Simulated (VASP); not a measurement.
# GeH4 on the (0 0 1) face of MoSe2, part 2 of 5

Wanted: the adsorption energy and geometry of GeH4 on the (0 0 1) face of MoSe2. The molecule starts over a bridge site, tilted. The start is a cell from a database of measured crystal structures.

VASP 6.6.1, plane waves and PAW; the level of theory is named at each step.

So far. Step 2 (Relaxing the slab): The run ended after 5 ionic steps, 0.296 eV below its first step, once the forces on the free atoms met EDIFFG = -0.03.

### Step 3. Potential and states of the slab

Level of this step: PBE with D3, no spin polarisation; plane waves and PAW (Se, Mo_sv) (VASP).

A static run writes the electrostatic potential without exchange and correlation (LVHAR), which is flat in the vacuum and gives the level to count from. The dipole correction cancels the field that unlike faces would set up across the vacuum.

Input file INCAR:

```
SYSTEM = MoSe2
PREC = Normal
ENCUT = 320
EDIFF = 1E-06
NELM = 120
ISMEAR = 0
SIGMA = 0.05
LREAL = Auto
ALGO = Fast
GGA = PE
IVDW = 11
NBANDS = 80
LORBIT = 11
LWAVE = .FALSE.
LCHARG = .TRUE.
IDIPOL = 3
LDIPOL = .TRUE.
DIPOL = 0.5 0.5 0.427
LVHAR = .TRUE.
LVACPOTAV = .TRUE.
LELF = .TRUE.
NEDOS = 1500
```

Input file POSCAR:

```
MoSe2
1.0
    6.5840037852      0.0000000000      0.0000000000
   -3.2920018926      5.7019145366      0.0000000000
    0.0000000000      0.0000000000     23.4033359994
Se Mo
8 4
Direct
    0.6666666700      0.3333333300      0.3555048700
    0.6666666700      0.8333333300      0.3555048700
    0.1666666700      0.3333333300      0.3555048700
    0.1666666700      0.8333333300      0.3555048700
    0.6666666700      0.3333333300      0.4990584699
    0.6666666700      0.8333333300      0.4990584699
    0.1666666700      0.3333333300      0.4990584699
    0.1666666700      0.8333333300      0.4990584699
    0.5000000000      0.5000000000      0.4272916368
    0.5000000000      0.0000000000      0.4272916368
    0.0000000000      0.5000000000      0.4272916368
    0.0000000000      0.0000000000      0.4272916368
```

Input file KPOINTS:

```
Automatic mesh
0
Gamma
3 3 1
0 0 0
```

The projector-augmented-wave data sets are Se and Mo_sv (PBE family, release 64).

Started as:

```bash
$ mpirun -np 4 vasp_std
```

The program printed:

```text
[banner, memory and clock lines left out]
running    4 mpi-ranks, on    1 nodes
 distrk:  each k-point on    4 cores,    1 groups
 distr:  one band on    1 cores,    4 groups

 POSCAR found type information on POSCAR SeMo
 POSCAR found :  2 types and      12 ions
 LDA part: xc-table for (Slater+PW92), standard interpolation
 POSCAR, INCAR and KPOINTS ok, starting setup
 FFT: planning ... GRIDC
 FFT: planning ... GRID_SOFT
 FFT: planning ... GRID
 WAVECAR not read
 entering main loop
       N       E                     dE             d eps       ncg     rms          rms(c)
DAV:   1     0.605772515142E+03    0.60577E+03   -0.41510E+04   608   0.696E+02
DAV:   2    -0.238421846859E+02   -0.62961E+03   -0.60891E+03   672   0.200E+02
DAV:   3    -0.825856289693E+02   -0.58743E+02   -0.57704E+02   608   0.552E+01
DAV:   4    -0.839817476456E+02   -0.13961E+01   -0.13908E+01   576   0.873E+00
DAV:   5    -0.840062726528E+02   -0.24525E-01   -0.24512E-01   576   0.112E+00    0.341E+01
RMM:   6    -0.814574733835E+02    0.25488E+01   -0.15322E+01   531   0.114E+01    0.101E+01
RMM:   7    -0.805421166455E+02    0.91536E+00   -0.37751E+00   525   0.543E+00    0.941E+00
RMM:   8    -0.799001667810E+02    0.64195E+00   -0.14933E+00   536   0.385E+00    0.126E+00
RMM:   9    -0.798912832950E+02    0.88835E-02   -0.12942E-01   585   0.994E-01    0.643E-01
RMM:  10    -0.798870389342E+02    0.42444E-02   -0.19674E-02   600   0.413E-01    0.196E-01
RMM:  11    -0.798861354788E+02    0.90346E-03   -0.61120E-03   612   0.196E-01    0.656E-02
RMM:  12    -0.798862776185E+02   -0.14214E-03   -0.21573E-03   623   0.976E-02    0.387E-02
RMM:  13    -0.798870127517E+02   -0.73513E-03   -0.57644E-04   621   0.503E-02    0.179E-02
RMM:  14    -0.798877332079E+02   -0.72046E-03   -0.20211E-04   628   0.295E-02    0.153E-02
RMM:  15    -0.798885312249E+02   -0.79802E-03   -0.16493E-04   591   0.189E-02    0.119E-02
RMM:  16    -0.798888838819E+02   -0.35266E-03   -0.21981E-05   575   0.104E-02    0.536E-03
RMM:  17    -0.798891189834E+02   -0.23510E-03   -0.96166E-06   512   0.688E-03    0.830E-03
RMM:  18    -0.798891806014E+02   -0.61618E-04   -0.47903E-06   479   0.418E-03    0.211E-03
RMM:  19    -0.798892059939E+02   -0.25393E-04   -0.97008E-07   433   0.232E-03    0.457E-04
RMM:  20    -0.798892134775E+02   -0.74836E-05   -0.38443E-07   385   0.121E-03    0.552E-04
RMM:  21    -0.798892149087E+02   -0.14312E-05   -0.67492E-08   253   0.613E-04    0.120E-04
RMM:  22    -0.798892153899E+02   -0.48122E-06   -0.23480E-08   215   0.531E-04
|                                                                             |
|           W    W    AA    RRRRR   N    N  II  N    N   GGGG   !!!           |
|           W    W   A  A   R    R  NN   N  II  NN   N  G    G  !!!           |
|           W    W  A    A  R    R  N N  N  II  N N  N  G       !!!           |
|           W WW W  AAAAAA  RRRRR   N  N N  II  N  N N  G  GGG   !            |
|           WW  WW  A    A  R   R   N   NN  II  N   NN  G    G                |
|           W    W  A    A  R    R  N    N  II  N    N   GGGG   !!!           |
|                                                                             |
|     Did not find any points to average over, which means that no vacuum     |
|     field-free region was found. Please increase the size of  your cell     |
|     in the dimension of the dipole correction to obtain accurate            |
|     workfunction values.                                                    |
|                                                                             |

   1 F= -.82231883E+02 E0= -.82231883E+02  d E =-.141969E-10
```

The job ended after 14 s (4 MPI ranks of Intel Xeon 6975P-C (Granite Rapids), shared host; peak memory 0.74 GiB).

Parts of OUTCAR (step 3):

```text
The static configuration has the point symmetry C_3v.

 Found      3 irreducible k-points:

   k-points           NKPTS =      3   k-points in BZ     NKDIM =      3   number of bands    NBANDS=     80

   NELECT =     104.0000    total number of electrons

 dipolmoment           0.000000      0.000000      0.000085 electrons x Angstroem

 E-fermi :  -1.9300

 k-point     1 :       0.0000    0.0000    0.0000
  band No.  band energies     occupation
    ...
     48      -2.8773      2.00000
     49      -2.7643      2.00000
     50      -2.7643      2.00000
     51      -2.7643      2.00000
     52      -2.5062      2.00000
     53      -0.2097      0.00000
     54      -0.2097      0.00000
     55      -0.2097      0.00000
     56       0.1853      0.00000
     57       0.1853      0.00000
    ...

 k-point     2 :       0.3333   -0.0000    0.0000
  band No.  band energies     occupation
    ...
     48      -3.1772      2.00000
     49      -3.1128      2.00000
     50      -2.6697      2.00000
     51      -2.5435      2.00000
     52      -2.5435      2.00000
     53      -0.2567      0.00000
     54      -0.2567      0.00000
     55      -0.2405      0.00000
     56      -0.1305      0.00000
     57      -0.1150      0.00000
    ...

 Edisp (eV)   -2.34267

  Total      -0.13812    -0.13812    -0.93635     0.00000     0.00000    -0.00000
  in kB      -0.25187    -0.25187    -1.70750     0.00000     0.00000    -0.00000
  external pressure =       -0.74 kB  Pullay stress =        0.00 kB

 POSITION                                       TOTAL-FORCE (eV/Angst)
 -----------------------------------------------------------------------------------
      3.29200      1.90064      8.32000        -0.000000      0.000000      0.030005
      1.64600      4.75160      8.32000        -0.000000      0.000000      0.030005
      0.00000      1.90064      8.32000        -0.000000     -0.000000      0.030005
     -1.64600      4.75160      8.32000        -0.000000      0.000000      0.030005
      3.29200      1.90064     11.67963         0.000000     -0.000000     -0.024196
      1.64600      4.75160     11.67963         0.000000      0.000000     -0.024196
      0.00000      1.90064     11.67963         0.000000     -0.000000     -0.024196
     -1.64600      4.75160     11.67963         0.000000      0.000000     -0.024196
      1.64600      2.85096     10.00005         0.000000     -0.000000     -0.005808
      3.29200      0.00000     10.00005         0.000000     -0.000000     -0.005808
     -1.64600      2.85096     10.00005         0.000000     -0.000000     -0.005808
      0.00000      0.00000     10.00005         0.000000     -0.000000     -0.005808
 -----------------------------------------------------------------------------------
    total drift:                               -0.000079      0.000045     -0.021893

  FREE ENERGIE OF THE ION-ELECTRON SYSTEM (eV)
  ---------------------------------------------------
  free  energy   TOTEN  =       -82.2318827254 eV

  energy  without entropy=      -82.2318827254  energy(sigma->0) =      -82.23188273

 vacuum level on the upper side and lower side of the slab         3.130         3.130

 total charge
# of ion       s       p       d       tot
------------------------------------------
    1        1.478   2.325   0.061   3.865
    2        1.478   2.325   0.061   3.865
    3        1.478   2.325   0.061   3.865
    4        1.478   2.325   0.061   3.865
    5        1.478   2.326   0.061   3.865
    6        1.478   2.326   0.061   3.865
    7        1.478   2.326   0.061   3.865
    8        1.478   2.326   0.061   3.865
    9        2.272   6.182   3.926  12.380
   10        2.272   6.182   3.926  12.380
   11        2.272   6.182   3.926  12.380
   12        2.272   6.182   3.926  12.380
--------------------------------------------------
tot         20.911  43.333  16.194  80.438

[... 6 parts as in an earlier step ...]

[... 3 further parts left out ...]
```

This step gave:

```yaml
electronic_cycles: 22
fermi_energy: -1.93 eV
dipole_moment: 0, 0, 8.50e-5 e·Å
vacuum_levels: 3.13, 3.13 eV
ionisation_potential: 5.283 eV
electron_affinity: 3.749 eV
```

The density of states has structure finer than the step of the table below, so its rows give means over 2 eV, whole bins alone (the curve runs from -12.0 to 9.53 eV). Peaks (eV: height): total -1.7: 54.2, -1.0: 43.3, 1.9: 44.0, 2.3: 34.6; Se p -4.6: 9.43, -3.0: 11.1, -1.7: 20.6, -1.0: 15.9; Se d 3.0: 1.08, 6.3: 3.11, 6.8: 1.08, 7.2: 1.76; Mo s -5.1: 1.74, 5.5: 1.65, 6.3: 4.32, 7.2: 3.96; Mo d -1.7: 14.3, 1.9: 29.6, 2.4: 23.2, 4.0: 15.9.

The density of states by energy, zero at the valence-band top; means over each step; values in states/eV/cell:

```
energy (eV)  total   Se p    Se d     Mo s   Mo d
         -8      0      0       0        0      0
         -6   2.18  0.715  0.0134    0.142  0.279
         -4   9.50   3.24  0.0691    0.238   1.87
         -2   11.2   4.01   0.106   0.0577   3.17
          0   5.16   1.27  0.0491   0.0226   2.30
          2   10.8   1.75   0.198   0.0594   6.24
          4   5.38   1.43   0.100  0.00473   2.36
          6   8.05  0.249   0.308    0.393  0.310
          8   3.76  0.182   0.235    0.283  0.124
```

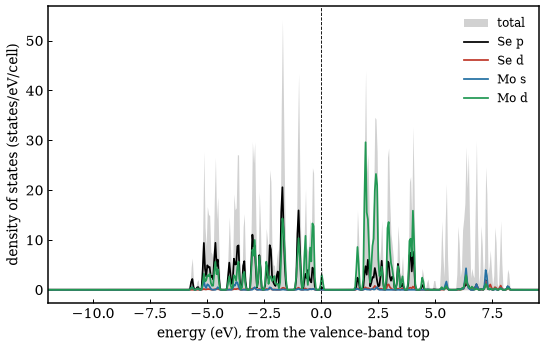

Density of states, plotted against energy.

Zero at the Fermi level. The planar average of the electrostatic potential by height:

```
height (Å)  planar average of the electrostatic potential (eV)
         0                                                5.06
         1                                                5.06
         2                                                5.06
         3                                                5.06
         4                                                5.06
         5                                                5.06
         6                                                5.01
         7                                                4.00
         8                                               -8.86
         9                                               -6.17
        10                                               -15.9
        11                                               -6.24
        12                                               -8.85
        13                                                4.01
        14                                                5.01
        15                                                5.06
        16                                                5.06
        17                                                5.06
        18                                                5.06
        19                                                5.06
        20                                                5.06
        21                                                5.06
        22                                                5.06
        23                                                5.06
```

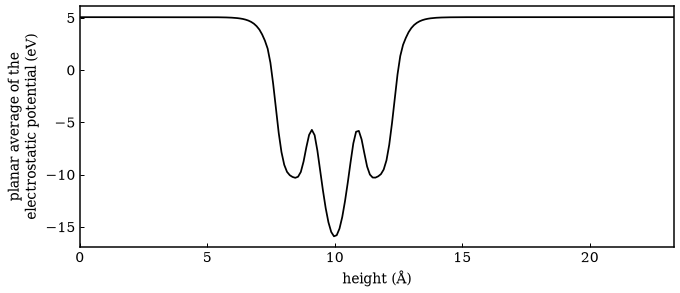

Planar average of the electrostatic potential against height.

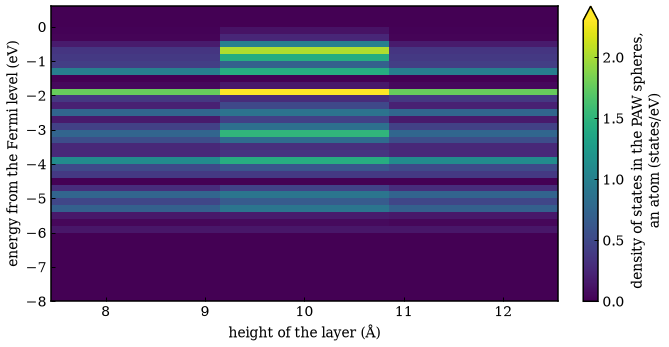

Density of states in the PAW spheres, an atom over height of the layer and energy from the Fermi level.

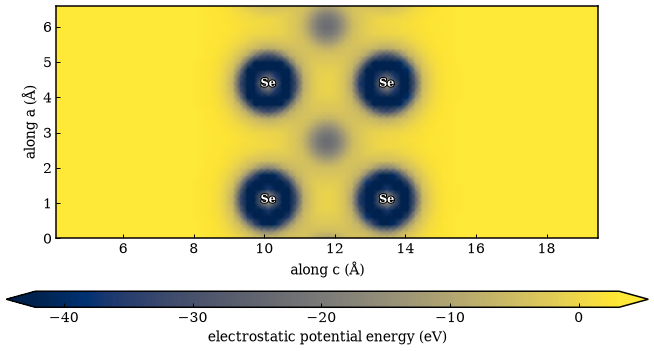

Electrostatic potential energy in the ca plane at fractional y = 0.333, with atoms of Se within 0.2 Å of it. With pseudopotentials it is smooth inside the atoms' cores, unlike the true potential. The far vacuum is left out of the map.

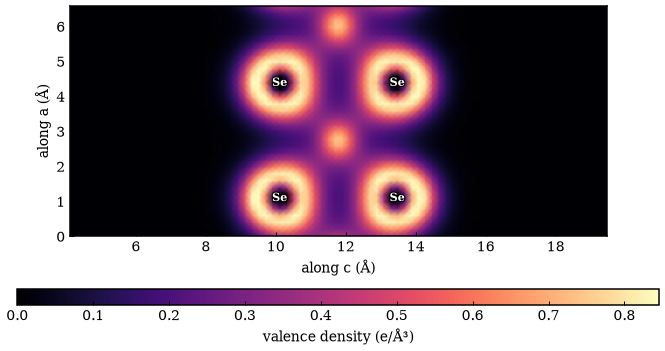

Valence density in the ca plane at fractional y = 0.333, with atoms of Se within 0.2 Å of it. It is the smooth field of the valence electrons, not physical close to the nuclei. The far vacuum is left out of the map.

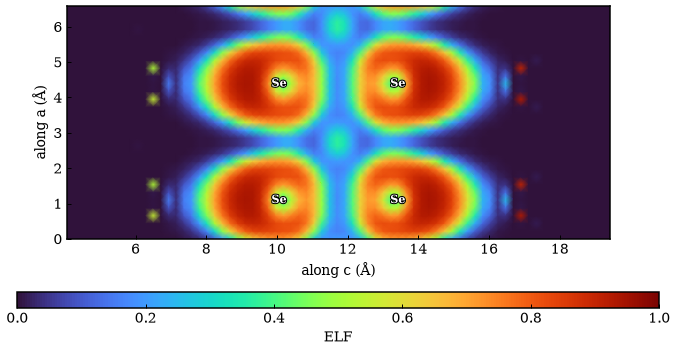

ELF in the ca plane at fractional y = 0.333, with atoms of Se within 0.2 Å of it. It is the smooth field of the valence electrons, not physical close to the nuclei. The far vacuum is left out of the map.

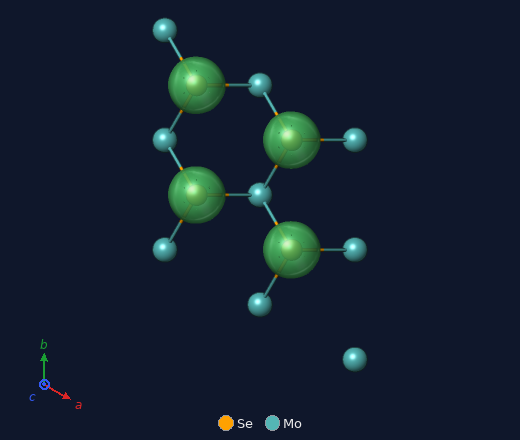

Surface of ELF = 0.85. Bonds to atoms that aren't drawn are left out.

The map of layer states is cut here 0.5 eV above the Fermi level, so it leaves out the states above that.

The vacuum levels are read from the flat parts of the potential; both faces agree, as the slab has next to no dipole.

The program found no field-free point at its default tolerance, but its printed level agrees with the flat part of the planar average.

(Continued in part 3 of 5.)

[Lines on the potential files, build, host, timing and source positions are cut from VASP's logs without a mark.]

[Logs are printed without paths, hosts, clocks, repeated set-up lines and the standing remarks that a program may print on its own settings, such as how far it seeks lower states.]

[Hosts, paths, dates, database ids (printed as entryN), source tags and the programs' standing remarks are cut or masked in the printed files.]

[Runs that stopped without an error message from VASP are left out.]

[In band tables of VASP the shares of atoms and orbitals are scaled to a sum of 1 inside the atoms' spheres.]
